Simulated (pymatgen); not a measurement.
# Ni₃Sb: powder lines when the lattice is scaled

Ni₃Sb in the cubic space group Fm3̄m; a = 5.864 Å (computed by DFT). Kinematic patterns for Cu Kα₁ radiation (1.5406 Å), computed for this cell and for copies with all axes scaled by −1.0 % and +2.0 %.

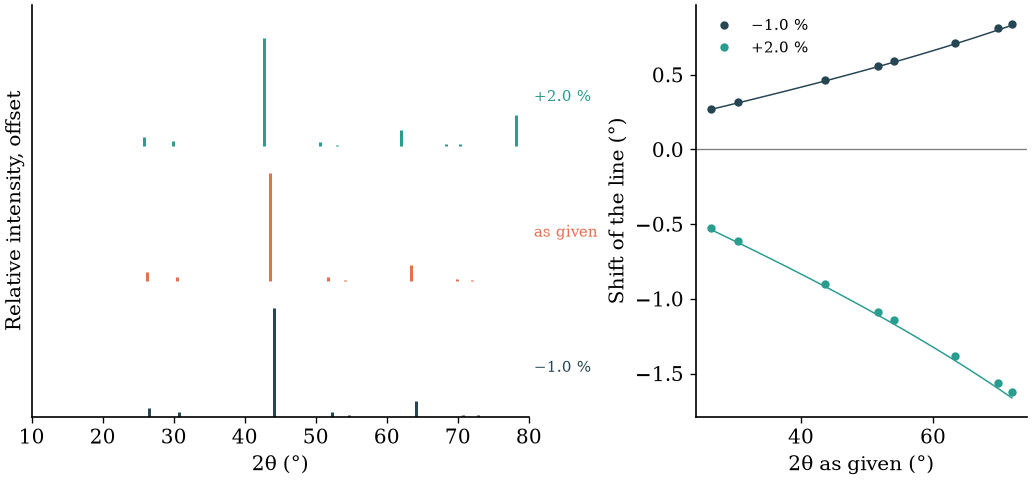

When every axis grows by 2.0 %, (111) at 26.30° moves by −0.52° and (420) at 71.95° by −1.62°. Differentiating Bragg's law gives Δ(2θ) = −2 tan θ · Δd/d (the curves on the right), so the same strain shifts lines at high angles most. That's why lattice constants are best taken from them. Whether Ni₃Sb takes this structure at room conditions isn't tested here.

Run times and hardware (pymatgen, X-ray powder pattern, Ni3Sb): 3 runs, 1.9 to 2 s each, on 1 thread of Arm Neoverse V1, shared host.
